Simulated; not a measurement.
## The antisite C_Si (site 2) in SiC (P6_3mc) at charge 0

One charge state (0) of a antisite in SiC (P6_3mc), run in a cell of 108 host atoms with 1 Si taken out and 1 C put in.

Method: plane-wave PAW DFT, r2SCAN; relaxation and single points of a defect supercell.

### 1. Starting point

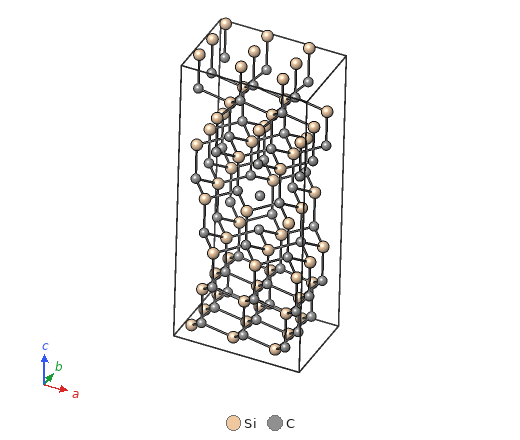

Start, viewed slightly off an axis; silicon light orange, carbon grey. Some periodic images of atoms are drawn too.

The cell holds 108 atoms: 53 Si and 55 C. Cell: a = 9.236 Å, b = 9.236 Å, c = 15.108 Å, α = 90.0°, β = 90.0°, γ = 120.0°. It derives from SiC (space group P6_3mc). Nearest the centre at fractional (0.556, 0.444, 0.667): C51 at 0.00 Å, C45 at 1.88 Å, C93 at 1.88 Å, C57 at 1.88 Å, C59 at 1.89 Å, Si15 at 3.08 Å, Si39 at 3.08 Å, Si3 at 3.08 Å.

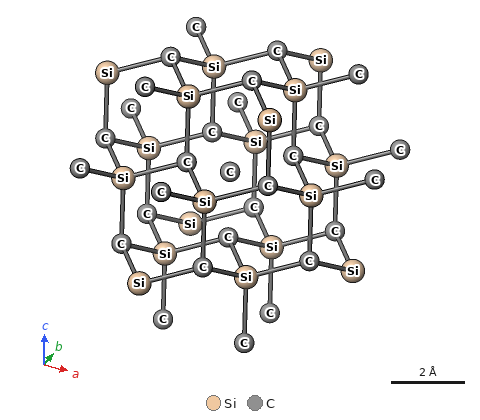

The atoms within 5 Å of the centre.

The host's dielectric constants go in as inputs: (7.09, 7.09, 7.35) for the electrons alone, (10.43, 10.43, 10.95) with the ions, computed on the host (DFPT, PBEsol, on the r2SCAN cell), and a cell off the functional's own equilibrium shifts the ionic part.

The cell's shortest repeat is 9.2 Å.

### 2. Relaxation, r2SCAN

Random displacements of about 0.05 Å break the site symmetry at the start, so that the relaxation can reach a distorted minimum if there is one. Forces are taken at one point at (¼, ¼, ¼).

The input, q0.relax/input.yaml:

```yaml
crystal:
  lattice:
    - [9.23599493, 0.0, 0.0]
    - [-4.61799746, 7.99860624, 0.0]
    - [0.0, 0.0, 15.1078644]
  atoms:
    - { symbol: Si, position: [0.11111111, 0.22222222, 0.8329854] }
    - { symbol: Si, position: [0.22222222, 0.11111111, 0.3329854] }
    - { symbol: Si, position: [0.22222222, 0.11111111, 0.66650102] }
[... 5 atom lines left out ...]
    - { symbol: C, position: [0.11111111, 0.22222222, 0.70799668] }
[... 1 atom line left out ...]
    - { symbol: C, position: [0.22222222, 0.11111111, 0.54152848] }
[... 3 atom lines left out ...]
    - { symbol: Si, position: [0.22222222, 0.44444444, 0.66650102] }
[... 5 atom lines left out ...]
    - { symbol: C, position: [0.11111111, 0.55555556, 0.70799668] }
[... 1 atom line left out ...]
    - { symbol: C, position: [0.22222222, 0.44444444, 0.54152848] }
[... 5 atom lines left out ...]
    - { symbol: Si, position: [0.0, 0.66666667, 0.49972248] }
[... 1 atom line left out ...]
    - { symbol: C, position: [0.0, 0.66666667, 0.87436694] }
[... 1 atom line left out ...]
    - { symbol: C, position: [0.11111111, 0.88888889, 0.70799668] }
[... 3 atom lines left out ...]
    - { symbol: Si, position: [0.44444444, 0.22222222, 0.8329854] }
[... 1 atom line left out ...]
    - { symbol: Si, position: [0.55555556, 0.11111111, 0.66650102] }
[... 1 atom line left out ...]
    - { symbol: Si, position: [0.33333333, 0.0, 0.49972248] }
[... 1 atom line left out ...]
    - { symbol: C, position: [0.33333333, 0.0, 0.87436694] }
[... 1 atom line left out ...]
    - { symbol: C, position: [0.44444444, 0.22222222, 0.70799668] }
[... 1 atom line left out ...]
    - { symbol: C, position: [0.55555556, 0.11111111, 0.54152848] }
[... 1 atom line left out ...]
    - { symbol: Si, position: [0.44444444, 0.55555556, 0.8329854] }
    - { symbol: Si, position: [0.55555556, 0.44444444, 0.3329854] }
    - { symbol: C, position: [0.55555556, 0.44444444, 0.66650102] }
[... 1 atom line left out ...]
    - { symbol: Si, position: [0.33333333, 0.33333333, 0.49972248] }
[... 1 atom line left out ...]
    - { symbol: C, position: [0.33333333, 0.33333333, 0.87436694] }
    - { symbol: C, position: [0.33333333, 0.33333333, 0.37436694] }
    - { symbol: C, position: [0.44444444, 0.55555556, 0.70799668] }
[... 1 atom line left out ...]
    - { symbol: C, position: [0.55555556, 0.44444444, 0.54152848] }
[... 3 atom lines left out ...]
    - { symbol: Si, position: [0.55555556, 0.77777778, 0.66650102] }
[... 1 atom line left out ...]
    - { symbol: Si, position: [0.33333333, 0.66666667, 0.49972248] }
[... 1 atom line left out ...]
    - { symbol: C, position: [0.33333333, 0.66666667, 0.87436694] }
[... 1 atom line left out ...]
    - { symbol: C, position: [0.44444444, 0.88888889, 0.70799668] }
[... 1 atom line left out ...]
    - { symbol: C, position: [0.55555556, 0.77777778, 0.54152848] }
[... 1 atom line left out ...]
    - { symbol: Si, position: [0.77777778, 0.22222222, 0.8329854] }
[... 7 atom lines left out ...]
    - { symbol: C, position: [0.77777778, 0.22222222, 0.70799668] }
[... 3 atom lines left out ...]
    - { symbol: Si, position: [0.77777778, 0.55555556, 0.8329854] }
[... 1 atom line left out ...]
    - { symbol: Si, position: [0.88888889, 0.44444444, 0.66650102] }
[... 1 atom line left out ...]
    - { symbol: Si, position: [0.66666667, 0.33333333, 0.49972248] }
[... 1 atom line left out ...]
    - { symbol: C, position: [0.66666667, 0.33333333, 0.87436694] }
    - { symbol: C, position: [0.66666667, 0.33333333, 0.37436694] }
    - { symbol: C, position: [0.77777778, 0.55555556, 0.70799668] }
[... 1 atom line left out ...]
    - { symbol: C, position: [0.88888889, 0.44444444, 0.54152848] }
[... 1 atom line left out ...]
    - { symbol: Si, position: [0.77777778, 0.88888889, 0.8329854] }
[... 1 atom line left out ...]
    - { symbol: Si, position: [0.88888889, 0.77777778, 0.66650102] }
[... 1 atom line left out ...]
    - { symbol: Si, position: [0.66666667, 0.66666667, 0.49972248] }
[... 1 atom line left out ...]
    - { symbol: C, position: [0.66666667, 0.66666667, 0.87436694] }
    - { symbol: C, position: [0.66666667, 0.66666667, 0.37436694] }
    - { symbol: C, position: [0.77777778, 0.88888889, 0.70799668] }
[... 1 atom line left out ...]
    - { symbol: C, position: [0.88888889, 0.77777778, 0.54152848] }
    - { symbol: C, position: [0.77777778, 0.88888889, 0.04152848] }
  host:
    repeats: [3, 3, 1]
    atoms:
      - { symbol: Si, position: [0.33333333, 0.66666667, 0.8329854] }
      - { symbol: Si, position: [0.66666667, 0.33333333, 0.3329854] }
      # ... 10 more atoms of the perfect host
basis:
  ecutwfc: 500
  xc_grid: 2
hamiltonian:
  xc: r2scan
  pseudopotentials: { kind: paw, paw: { folder: soft_1 } }
kpoints:
  mp_grid: { grid: [1, 1, 1], shift: [0.25, 0.25, 0.25] }
scf:
  occupations: { method: fixed }
  max_iter: 100
output:
  forces: true
  charged_corrections:
    epsilon: [7.09, 7.09, 7.35]
    static_epsilon: [10.43, 10.43, 10.95]
    defect_position: [0.555556, 0.444444, 0.666501]
relax:
  f_tol: 0.02
  max_steps: 80
  random_displacement: { amplitude: 0.05, seed: 8782 }
checkpoint:
  write: "../q0.relax.run"
  compress: false
  write_wavefunctions: true
  write_every: 100000
```

On the command line:

```
> dft run input.yaml --threads 8 --pin off --max-ram 15073MiB --backend cpu --events-out ev --progress --plain --runs-dir out
```

Numbers of over 12 decimals in the logs are rounded to 6 here.

Log:

```text
[... repeated set-up lines and file paths are left out, and long positions are rounded to six places ...]
Engine: dft, aarch64-unknown-linux-gnu
Pseudopotentials: kind: paw
Pseudopotential: Si, paw, valence charge 4, recommended cutoff 500 eV (meta_gga), soft_1/Si.paw
Pseudopotential: C, paw, valence charge 4, recommended cutoff 500 eV (meta_gga), soft_1/C.paw
Functional definition: r2SCAN
  parameter k0 = 0.174
  parameter k1 = 0.065
  parameter a1 = 4.9479
  exchange = r2scan_x(k0 = k0, k1 = k1, a1 = a1)
  correlation = r2scan_c
Crystal: 108 atoms, lattice volume = 1116.095 Å³
Basis set: ecut = 500 eV, 28399 PW (Γ), exchange–correlation on 144×144×240 points (8 copies of the dense FFT grid, shifted against one another)
Bands: 324, of which v1, the nominal top of the filled ones, is band 216 counted from 1 (215 counted from 0)
Symmetry: 1 space group operations
k-points: 1
Non-local potential: Si, projectors of the file, l = 0: 2, l = 1: 2, l = 2: 1
Non-local potential: C, projectors of the file, l = 0: 2, l = 1: 2, l = 2: 1
PAW form: soft (Blöchl's): semilocal exchange-correlation on the pseudo side does not see the compensation charge
PAW frozen core: Si, regenerated for the run's functional (the file was generated under x = pbe(κ = 0.804, μ = 0.219515), c = pbe(β = 0.066725))
PAW frozen core: C, regenerated for the run's functional (the file was generated under x = pbe(κ = 0.804, μ = 0.219515), c = pbe(β = 0.066725))
PAW one-centre angular grid: Si, 302 points (default); XC on 160 Gauss nodes
PAW one-centre angular grid: C, 302 points (default); XC on 219 of its mesh's 2255 points in the sphere
Initial density: superposition of atomic densities (chi_scale 0.1, normalization cell, long waves kept (reshape's long-wave potential 0.25 eV rms))
Initial wavefunctions: pseudopotential atomic-orbital guess
Functional: x = r2scan, c = r2scan; τ floored in thin density (d = 2e-4 eV/Å³)
SCF iter   1: F=—  HF=-47798.801433 eV  |F-HF|=—  |Δ(HF+E_count)|=         —  Δρ=1.32e-1  dr2=2.44e2  dr2_τ=2.72e1  ethr=3.10e-3  ⟨swp⟩=5.0  Hψ=1107  notcnv=0  defer=106
preconditioner: auto → Resta (q_TF=auto, 2.329 Å⁻¹)  ε∞=3.9  [insulator: Δε(μ)=3.519 eV  Ē_g=13.621 eV  n_scr=244 (ndim 8)  ℏωp=23.1 eV  f_vac=0.000  ε∞_Penn≈3.9]
SCF iter   2: F=—  HF=-47738.624610 eV  |F-HF|=—  |Δ(HF+E_count)|=    6.02e1  Δρ=4.91e-2  dr2=2.49e1  dr2_τ=2.88e0  ethr=3.10e-3  ⟨swp⟩=3.0  Hψ=678  notcnv=0  defer=103
SCF iter   3: F=—  HF=-47740.117793 eV  |F-HF|=—  |Δ(HF+E_count)|=    1.49e0  Δρ=1.93e-2  dr2=2.87e0  dr2_τ=1.37e-1  ethr=3.10e-3  ⟨swp⟩=2.0  Hψ=427  notcnv=0  defer=104
SCF iter   4: F=—  HF=-47740.685985 eV  |F-HF|=—  |Δ(HF+E_count)|=   5.68e-1  Δρ=6.11e-3  dr2=5.76e-1  dr2_τ=7.44e-2  ethr=6.65e-4  ⟨swp⟩=3.0  Hψ=422  notcnv=0  defer=106
SCF iter   5: F=—  HF=-47740.595945 eV  |F-HF|=—  |Δ(HF+E_count)|=   9.00e-2  Δρ=1.12e-3  dr2=9.69e-3  dr2_τ=8.31e-4  ethr=1.33e-4  ⟨swp⟩=3.0  Hψ=422  notcnv=0  defer=106
SCF iter   6: F=—  HF=-47740.598126 eV  |F-HF|=—  |Δ(HF+E_count)|=   2.18e-3  Δρ=2.58e-4  dr2=8.41e-4  dr2_τ=4.95e-5  ethr=2.24e-6  ⟨swp⟩=2.0  Hψ=530  notcnv=0  defer=106
SCF iter   7: F=—  HF=-47740.598256 eV  |F-HF|=—  |Δ(HF+E_count)|=   1.30e-4  Δρ=6.87e-5  dr2=4.34e-5  dr2_τ=3.11e-6  ethr=1.95e-7  ⟨swp⟩=2.0  Hψ=438  notcnv=0  defer=106
SCF iter   8: F=-47740.598263 eV  HF=-47740.598265 eV  |F-HF|=1.69e-6  |Δ(HF+E_count)|=   8.39e-6  Δρ=1.61e-5  dr2=3.57e-6  dr2_τ=3.58e-7  ethr=2.31e-9  ⟨swp⟩=4.0  Hψ=922  notcnv=0
SCF 1 converged in 8 iterations: F = -47740.598263 eV  dr2 = 3.57e-6
  greatest PAW one-centre occupation: 0.669 electrons in one spin orbital (limit 2), on the C atom at site 22 (counted from 0), in its partial waves of l = 0
relax step   1: F+E_penalty+E_count = -47740.59826295 eV  Δ(F+E_penalty+E_count) = +0.000e0 eV  max|allowed force component| = 2.389e0 eV/Å  Δτ_max = 0.0000 Å  (8 SCF iters, dr2 threshold 1.00e-5 eV, accepted)
[... the SCF cycles and remarks between the steps are left out from here to the last step ...]
relax step   2: F+E_penalty+E_count = -47743.85832813 eV  Δ(F+E_penalty+E_count) = -3.260e0 eV  max|allowed force component| = 1.399e0 eV/Å  Δτ_max = 0.1456 Å  (6 SCF iters, dr2 threshold 1.00e-4 eV, accepted)
relax step   3: F+E_penalty+E_count = -47744.85971399 eV  Δ(F+E_penalty+E_count) = -1.001e0 eV  max|allowed force component| = 2.960e-1 eV/Å  Δτ_max = 0.1017 Å  (6 SCF iters, dr2 threshold 1.00e-4 eV, accepted)
relax step   4: F+E_penalty+E_count = -47744.87178594 eV  Δ(F+E_penalty+E_count) = -1.207e-2 eV  max|allowed force component| = 1.817e-1 eV/Å  Δτ_max = 0.0218 Å  (5 SCF iters, dr2 threshold 5.47e-6 eV, accepted)
relax step   5: F+E_penalty+E_count = -47744.87515918 eV  Δ(F+E_penalty+E_count) = -3.373e-3 eV  max|allowed force component| = 1.789e-2 eV/Å  Δτ_max = 0.0095 Å  (4 SCF iters, dr2 threshold 2.06e-6 eV, accepted)
iter 1 solved again at ethr=2.18e-10 eV; its pass at ethr=3.10e-3 eV (dr2=9.42e-7 eV) is discarded
SCF iter   1: F=—  HF=-47744.875159 eV  |F-HF|=—  |Δ(HF+E_count)|=         —  Δρ=9.80e-6  dr2=9.42e-7  dr2_τ=9.11e-8  ethr=2.18e-10  ⟨swp⟩=1.0  Hψ=730  notcnv=0  defer=103
SCF iter   2: F=—  HF=-47744.875159 eV  |F-HF|=—  |Δ(HF+E_count)|=   1.47e-7  Δρ=5.48e-6  dr2=2.75e-7  dr2_τ=8.65e-9  ethr=2.18e-10  ⟨swp⟩=2.0  Hψ=369  notcnv=0  defer=103
SCF iter   3: F=-47744.875159 eV  HF=-47744.875159 eV  |F-HF|=4.12e-9  |Δ(HF+E_count)|=   1.46e-7  Δρ=1.61e-6  dr2=2.71e-8  dr2_τ=3.54e-9  ethr=2.31e-11  ⟨swp⟩=4.0  Hψ=922  notcnv=0
SCF 6 converged in 3 iterations: F = -47744.875159 eV  dr2 = 2.71e-8
relax step   6: F+E_penalty+E_count = -47744.87515939 eV  Δ(F+E_penalty+E_count) = -2.113e-7 eV  max|allowed force component| = 1.778e-2 eV/Å  Δτ_max = 0.0000 Å  (3 SCF iters, accepted)
NSCF: frozen V_eff on 1 k-points
the band table was solved once a step of the walk had ended and its energy, with any forces and stress, was formed, with the checks that follow a solve (1731 applications of the Hamiltonian). They found nothing against the state; [...]
iter 1 solved again at ethr=6.30e-12 eV; its pass at ethr=3.10e-3 eV (dr2=2.72e-8 eV) is discarded
SCF iter   1: F=—  HF=-47744.875159 eV  |F-HF|=—  |Δ(HF+E_count)|=         —  Δρ=1.61e-6  dr2=2.72e-8  dr2_τ=3.54e-9  ethr=6.30e-12  ⟨swp⟩=1.0  Hψ=900  notcnv=0
SCF iter   2: F=-47744.875159 eV  HF=-47744.875159 eV  |F-HF|=4.35e-9  |Δ(HF+E_count)|=   5.49e-9  Δρ=8.93e-7  dr2=7.97e-9  dr2_τ=3.06e-10  ethr=6.29e-12  ⟨swp⟩=4.0  Hψ=761  notcnv=0
SCF 7 converged in 2 iterations: F = -47744.875159 eV  dr2 = 7.97e-9
NSCF: frozen V_eff on 1 k-points
the band table was solved once a step of the walk had ended and its energy, with any forces and stress, was formed, with the checks that follow a solve (1037 applications of the Hamiltonian). They found nothing against the state; [...]
SCF converged after 2 iterations
Free energy (F): -47744.875159 eV
Harris-Foulkes:  -47744.875159 eV  (|F-HF|=4.35e-9)
Internal energy: -47744.875159 eV  (E = F + TS)
E sigma→0 (E₀):  -47744.875159 eV
Fermi energy:    9.068145 eV
--- Per-component energies (eV) ---
  E_band       = 1331.167618
  E_kinetic    = 7222.216551
  E_local      = -5229.280522  (includes V_loc(G=0)·N_el)
  E_nonlocal   = 2376.947682
  E_hartree    = 1765.881669
  E_xc         = -5460.625088
  E_vxc        = -6359.668190  (∫ρ·V_xc dr)
  E_paw        = -33054.620302  (= ΣΔE_a)
  E_vpaw       = -507.534186  (= ΣTr[D̂ρ^β])
  E_aug_tail   = 0.000792  (compensation charges beyond the density's cutoff)
  E_vtau       = 296.722171  (kinetic-family band-sum trace: ∫τ·v_τ [+ j·A + Jᵃ·Aᵃ] dr)
  E_ewald      = -15359.982424
  E_core_change = -5.413518  (= ΣΔE_core)
  E_smearing   = -0.000000  (= −TS)
  E_closure    = 0.000000  (closes the sum)
  Σ components = -47744.875159   (vs F -47744.875159, Δ=0.00e0)
--- Forces (eV/Å), atoms counted from 1 ---
  atom   1  Si     0.00098717     0.00169980    -0.00672339
  atom   2  Si    -0.00292952     0.00166420     0.00611037
  atom   3  Si     0.00276097     0.00349200     0.00124897
  [... 11 atoms left out ...]
  atom  15  Si     0.00308843    -0.00350654     0.00030771
  [... 23 atoms left out ...]
  atom  39  Si    -0.00666439     0.00689344     0.00163730
  [... 5 atoms left out ...]
  atom  45  C      0.00906662    -0.00078462    -0.01158286
  [... 5 atoms left out ...]
  atom  51  C     -0.00257613     0.00418277    -0.00302275
  [... 5 atoms left out ...]
  atom  57  C     -0.00023156     0.00118867    -0.00070200
  [... 1 atom left out ...]
  atom  59  C      0.00269886    -0.01769394     0.00994179
  [... 3 atoms left out ...]
  atom  63  Si    -0.00048630    -0.00064512     0.00081672
  [... 29 atoms left out ...]
  atom  93  C      0.00241623    -0.00606209     0.00899198
  [... 5 atoms left out ...]
  atom  99  Si    -0.00157980    -0.00110161     0.00144297
  [... 9 atoms left out ...]
  max |Σ_I F_I| component: 5.07e-2 eV/Å
--- Band table (eV) ---
  k-point 0: bands = ["-6.6526", "-6.3326", "-6.1130", "-5.9915", [... 316 left out ...] "17.9755", "17.9937", "18.0395", "18.0678"]
--- Relaxed structure (6 steps of the walk, 6 accepted, 0 SCFs on fresh bases) ---
  F+E_penalty+E_count = -47744.87515939 eV   max|allowed force component| = 1.778e-2 eV/Å
  atoms:
    - { symbol: Si, position: [0.111413, 0.221882, 0.832633] }
    - { symbol: Si, position: [0.222140, 0.112118, 0.333654] }
    - { symbol: Si, position: [0.225092, 0.115527, 0.665681] }
    [... 11 atoms left out ...]
    - { symbol: Si, position: [0.225140, 0.443151, 0.665654] }
    [... 23 atoms left out ...]
    - { symbol: Si, position: [0.556997, 0.115757, 0.665662] }
    [... 5 atoms left out ...]
    - { symbol: C, position: [0.456095, 0.244838, 0.703493] }
    [... 5 atoms left out ...]
    - { symbol: C, position: [0.555392, 0.444580, 0.665896] }
    [... 5 atoms left out ...]
    - { symbol: C, position: [0.455722, 0.544231, 0.703402] }
    [... 1 atom left out ...]
    - { symbol: C, position: [0.555330, 0.444869, 0.554932] }
    [... 3 atoms left out ...]
    - { symbol: Si, position: [0.556822, 0.774808, 0.665661] }
    [... 29 atoms left out ...]
    - { symbol: C, position: [0.755101, 0.543814, 0.703420] }
    [... 5 atoms left out ...]
    - { symbol: Si, position: [0.884417, 0.774841, 0.665656] }
    [... 9 atoms left out ...]
```

It took 1.8 min on 8 threads of Arm Neoverse V1, shared host; peak memory 3.1 GiB; 13 min of CPU time.

Relaxation path:

| step | energy less that of the first step (eV) | largest force component (eV/Å) |
| --- | --- | --- |
| 1 | 0.0000 | 2.3895 |
| 2 | -3.2601 | 1.3989 |
| 3 | -4.2615 | 0.2960 |
| 4 | -4.2735 | 0.1817 |
| 5 | -4.2769 | 0.0179 |
| 6 | -4.2769 | 0.0178 |

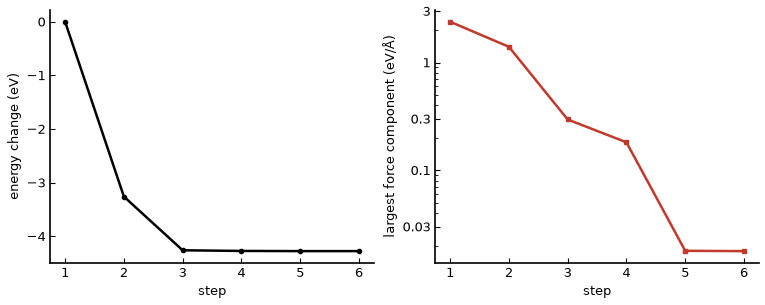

Energy and largest force along the relaxation.

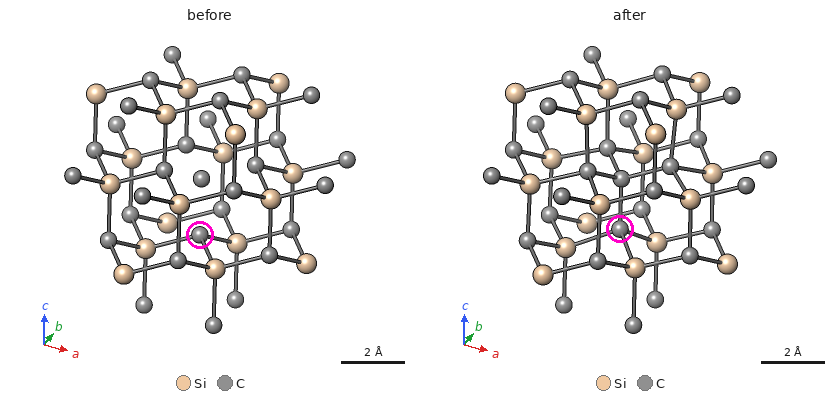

Before and after: the atoms that start within 5 Å of the centre. C59, which moves most, is ringed if it is among them.

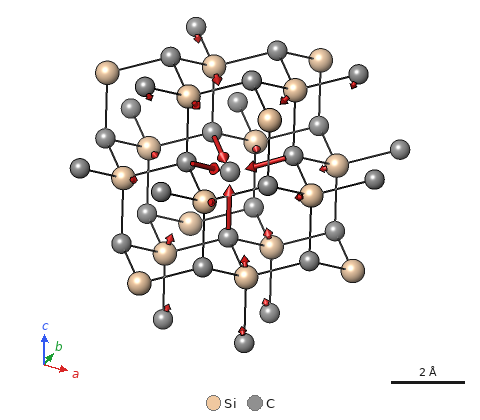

Displacements in the relaxation from the typed sites near the centre, exaggerated, the mean shift taken out; the longest in the cell stands for 0.20 Å.

The atoms that moved most (Å, from the sites as typed, ahead of the random displacement, the mean shift of all atoms taken out):

| atom | dx | dy | dz | length |
| --- | --- | --- | --- | --- |
| C59 | -0.002 | 0.002 | 0.205 | 0.205 |
| C57 | 0.158 | -0.092 | -0.067 | 0.195 |
| C93 | -0.154 | -0.095 | -0.067 | 0.193 |
| C45 | 0.005 | 0.180 | -0.066 | 0.192 |
| Si49 | 0.038 | -0.022 | -0.037 | 0.058 |
| Si89 | -0.020 | 0.012 | 0.051 | 0.056 |
| Si101 | -0.005 | -0.015 | 0.051 | 0.054 |
| Si53 | 0.010 | 0.013 | 0.051 | 0.053 |

The largest force component ends at 0.0178 eV/Å, within the tolerance of 0.02 eV/Å. The energy fell by 4.28 eV, counted from the randomly displaced start.

Neighbours of C51 at the end:

| atom | distance (Å) |
| --- | --- |
| C59 | 1.676 |
| C57 | 1.692 |
| C93 | 1.695 |
| C45 | 1.696 |
| Si89 | 3.023 |
| Si101 | 3.027 |
| Si53 | 3.028 |
| Si49 | 3.029 |
| Si85 | 3.035 |
| Si37 | 3.035 |
| Si63 | 3.043 |
| Si15 | 3.044 |
| Si39 | 3.044 |
| Si87 | 3.044 |
| Si99 | 3.045 |
| Si3 | 3.045 |

Among the atoms that came to bonding distance: C45–C51 1.70 Å (from 1.88); C57–C51 1.69 Å (from 1.88); C59–C51 1.68 Å (from 1.89).

(Continued in part 2 of 2.)

[Logs are printed without paths, hosts, clocks, repeated set-up lines and the standing remarks that a program may print on its own settings, such as how far it seeks lower states.]

[Hosts, paths, dates, database ids (printed as entryN), source tags and the programs' standing remarks are cut or masked in the printed files.]

[A defect's name tells the site on which it was built; relaxed atoms can leave that site.]

[For some hosts the program warned that the k-mesh of the response run may be too coarse for force constants and the static dielectric constant; such warnings are not shown here.]
